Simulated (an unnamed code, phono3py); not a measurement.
# KCl (Sylvite, Fm-3m): lattice thermal conductivity, part 2 of 4

Aim: the lattice thermal conductivity of KCl (Sylvite) against temperature, and which phonons carry it.

Measurements to reproduce:
- thermal conductivity 7.1 W/m/K near room temperature (given in “Combining the AFLOW GIBBS and Elastic Libraries to efficiently and robustly screen thermo-mechanical properties of solids”, 2017, arXiv:1611.05714)
- thermal conductivity 7.1 W/m/K near room temperature (given in “Predicting the lattice thermal conductivity of solids by solving the Boltzmann transport equation: AFLOW - AAPL an automated, accurate and efficient framework”, 2017, arXiv:1611.05481)

unnamed code; DFT LDA, scalar-relativistic, plane waves, PAW; PAW set soft_1.

So far. Step 2 (A first coarse run): The start is under -2.0 GPa at this level and looks like an insulator or semiconductor on this mesh.

## 4. A second relaxation

The relaxation is run once more from where the first one ended, as the script does after a large change of volume or of the gap, with mesh and occupations reviewed.

input.yaml

```yaml
crystal:
  lattice:
    - [0.0, 3.039488773, 3.039488773]
    - [3.039488773, 0.0, 3.039488773]
    - [3.039488773, 3.039488773, 0.0]
  atoms:
    - { symbol: K, position: [0.0, 0.0, 0.0] }
    - { symbol: Cl, position: [0.5, 0.5, 0.5] }
kpoints:
  mp_grid: { grid: [6, 6, 6] }
hamiltonian:
  xc: lda
  pseudopotentials: { kind: paw, paw: { folder: soft_1 }, xc_functional: pbe }
scf:
  occupations: { method: gaussian, width: 0.02 }
  lower_state_search: "off"
output:
  forces: true
  stress: true
  eigenvalues: true
  write_density: true
  write_potential: true
  elf: true
  volumetric_format: npy
relax:
  adjacent_minimum: "off"
  f_tol: 0.005
  max_steps: 80
  cell: { stress_tol: 0.05 }
```

Started as:

```
> dft run input.yaml --threads 8 --pin off --max-ram 19456MiB --backend cpu --events-out ev --progress --plain --runs-dir out
```

Numbers of over 12 decimals in the logs are rounded to 6 here.

What it wrote:

```text
[...]
Crystal: 2 atoms, lattice volume = 56.161 Å³
Basis set: ecut = 420 eV, 1067 PW (Γ)
Bands: 12, of which v1, the nominal top of the filled ones, is band 8 counted from 1 (7 counted from 0)
Symmetry: 48 space group operations
[...]
k-points: 16 of 216
[...]
SCF iter   1: F=—  HF=-2545.179085 eV  |F-HF|=—  |Δ(HF+E_count)|=         —  Δρ=4.84e-2  dr2=2.10e0  ethr=3.10e-3  ⟨swp⟩=7.3  Hψ=1375  notcnv=0
[...]
SCF iter   7: F=-2544.293184 eV  HF=-2544.293184 eV  |F-HF|=6.13e-10  |Δ(HF+E_count)|=   9.48e-8  Δρ=1.63e-6  dr2=9.58e-10  ethr=6.25e-10  ⟨swp⟩=10.9  Hψ=1547  notcnv=0
SCF 1 converged in 7 iterations: F = -2544.293184 eV  dr2 = 9.58e-10
[...]
relax step   1: F+E_penalty+E_count = -2544.29318362 eV  Δ(F+E_penalty+E_count) = +0.000e0 eV  max|allowed force component| = 2.919e-29 eV/Å  Δτ_max = 0.0000 Å  P = -0.030 GPa  Ω = 56.161 Å³  (7 SCF iters, dr2 threshold 1.00e-7 eV, accepted)
[...]
SCF iter   4: F=-2544.293184 eV  HF=-2544.293184 eV  |F-HF|=7.28e-12  |Δ(HF+E_count)|=  6.73e-11  Δρ=1.55e-7  dr2=1.03e-11  ethr=1.00e-12  ⟨swp⟩=4.9  Hψ=910  notcnv=0
SCF 2 converged in 4 iterations: F = -2544.293184 eV  dr2 = 1.03e-11
relax step   2: F+E_penalty+E_count = -2544.29318362 eV  Δ(F+E_penalty+E_count) = -3.038e-10 eV  max|allowed force component| = 3.957e-29 eV/Å  Δτ_max = 0.0000 Å  P = -0.030 GPa  Ω = 56.161 Å³  stress off target by 2.99e-2 GPa  SCF on the basis re-selected at this cell (its energy is not comparable with the rows above)  (4 SCF iters)
basis re-selected at this cell: Δ(F+E_penalty+E_count) = -3.038e-10 eV, ΔP = -0.000 GPa vs the last step (what re-selecting the basis moved, of the pressure what is left beyond the Pulay correction that the steps carried, after the strain that the cell walked since its last selection, with what the two solves' SCF thresholds leave and, on support functions, any second-order correction that the steps lacked; it is no  [...]
SCF converged after 4 iterations
Free energy (F): -2544.293184 eV
[...]
Internal energy: -2544.293184 eV  (E = F + TS)
E sigma→0 (E₀):  -2544.293184 eV
Fermi energy:    3.878693 eV
[...]
--- Stress (GPa, compression-positive) ---
       -0.029920      -0.000000       0.000000
       -0.000000      -0.029920       0.000000
       -0.000000       0.000000      -0.029920
  P = ⅓ Tr σ = -0.0299 GPa (-0.299 kbar)
--- Band table (eV; the first three rows and the last of 16) ---
  k-point 0: bands = [... 4 lower, -8.9907, 1.3244, 1.3244, 1.3244, 6.4329, 9.4246, 9.4246, 9.4246]
  k-point 1: bands = [... 4 lower, -8.9049, 0.9184, 1.2056, 1.2056, 7.1507, 9.2523, 9.8095, 9.8095]
  k-point 2: bands = [... 4 lower, -8.7458, 0.2690, 0.9845, 0.9845, 8.3656, 9.4902, 10.8591, 10.8591]
  k-point 15: bands = [... 4 lower, -8.9211, 0.6563, 0.7851, 0.9029, 8.2214, 10.1857, 10.5322, 11.6442]
--- Relaxed structure (1 steps of the walk, 1 accepted, 1 SCFs on fresh bases) ---
[...]
cell:  # Å, volume = 56.1606 Å³
    - [0.0, 3.039488773, 3.039488773]
    - [3.039488773, 0.0, 3.039488773]
    - [3.039488773, 3.039488773, 0.0]
  atoms:
    - { symbol: K, position: [0.0, 0.0, 0.0] }
    - { symbol: Cl, position: [0.500000, 0.500000, 0.500000] }
```

The job ended after 0.87 s (8 threads of Intel Xeon at 2.70GHz, shared host; peak memory 0.35 GiB).

Little changed from the start: no atom moved by 0.005 Å and no cell edge by 0.1 %.

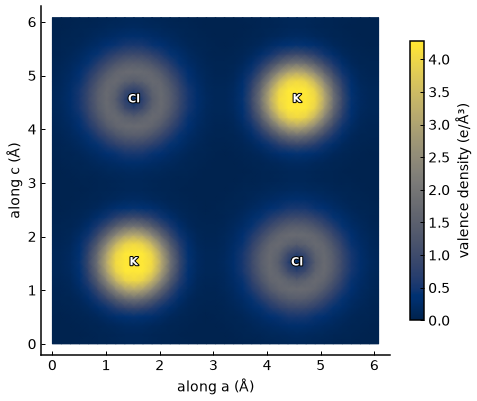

Valence density in the ac plane of the conventional cell at fractional y = 0.000, with atoms of K and Cl within 0.2 Å of it. It is the smooth field of the valence electrons, not physical close to the nuclei. The map starts off the cell's origin, so that atoms lie inside it.

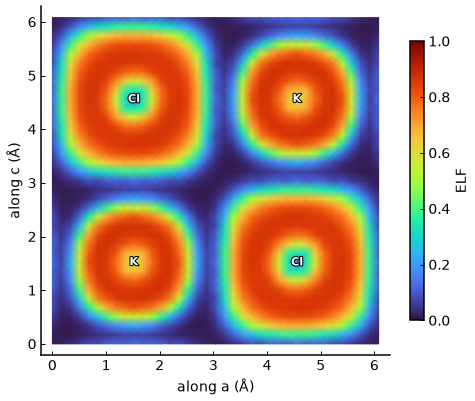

ELF in the ac plane of the conventional cell at fractional y = 0.000, with atoms of K and Cl within 0.2 Å of it. It is the smooth field of the valence electrons, not physical close to the nuclei. The map starts off the cell's origin, so that atoms lie inside it.

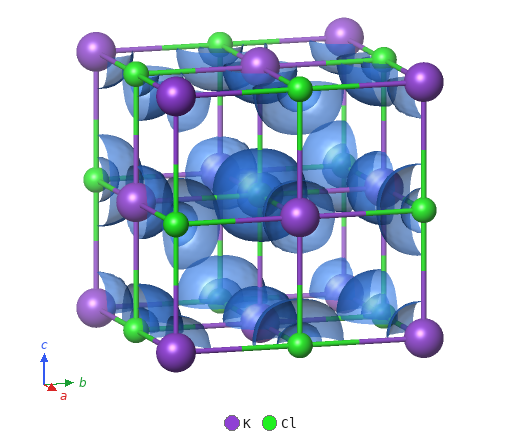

Surface of ELF = 0.79.

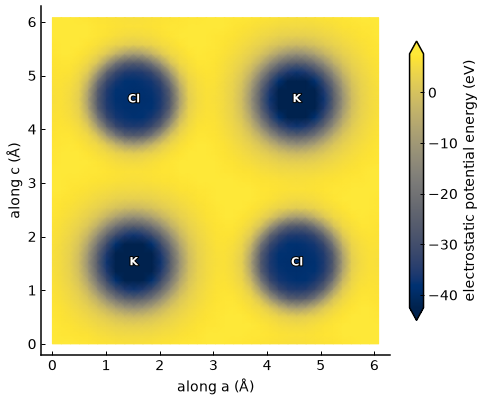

Electrostatic potential energy in the ac plane of the conventional cell at fractional y = 0.000, with atoms of K and Cl within 0.2 Å of it. With pseudopotentials it is smooth inside the atoms' cores, unlike the true potential. The map starts off the cell's origin, so that atoms lie inside it.

## 5. Relaxing to small residual forces and stress

The thresholds are tightened for a last relaxation ahead of the phonons, and where mesh or smearing change with them the cell follows.

input.yaml, the sections that differ from step 4:

```yaml
scf:
  occupations: { method: fixed }
  lower_state_search: "off"
output:
  forces: true
  stress: true
  eigenvalues: true
relax:
  adjacent_minimum: "off"
  f_tol: 0.001
  max_steps: 60
  cell: { stress_tol: 0.01 }
# crystal, kpoints, hamiltonian: as in step 4
```

What it wrote:

```text
[...]
Crystal: 2 atoms, lattice volume = 56.161 Å³
Basis set: ecut = 420 eV, 1067 PW (Γ)
Bands: 12, of which v1, the nominal top of the filled ones, is band 8 counted from 1 (7 counted from 0)
Symmetry: 48 space group operations
[...]
k-points: 16 of 216
[...]
k-point 15: bands = [... 4 lower, -8.9128, 0.6623, 0.7907, 0.9091, 8.2277, 10.1944, 10.5428, 11.6542]
--- Relaxed structure (2 steps of the walk, 2 accepted, 1 SCFs on fresh bases) ---
[...]
cell:  # Å, volume = 56.1134 Å³
    - [0, 3.038637, 3.038637]
    - [3.038637, 0, 3.038637]
    - [3.038637, 3.038637, 0]
  atoms:
    - { symbol: K, position: [0, 0, 0] }
    - { symbol: Cl, position: [0.5, 0.5, 0.5] }
[key lines of the parts left out:]
SCF converged after 6 iterations
Free energy (F): -2544.293191 eV
Fermi energy:    1.330844 eV
P = ⅓ Tr σ = -0.0096 GPa (-0.096 kbar)
```

The job ended after 1.3 s (8 threads; peak memory 0.34 GiB).

Little changed from the start: no atom moved by 0.005 Å and no cell edge by 0.1 %.

Numbers from this step:

| Property | Result |
| --- | --- |
| pressure | -0.009634 GPa |
| gap on the k-mesh | 5.112 eV |
| volume per atom | 28.06 Å³/atom |

The residual pressure is -0.0096 GPa, small enough for phonons.

[end of part 2 of 4]

[Logs are printed without paths, hosts, clocks, repeated set-up lines and the standing remarks that a program may print on its own settings, such as how far it seeks lower states.]

[Hosts, paths, dates, database ids (printed as entryN), source tags and the programs' standing remarks are cut or masked in the printed files.]

[A step with changed settings may run another functional than the one named; its input shows which.]
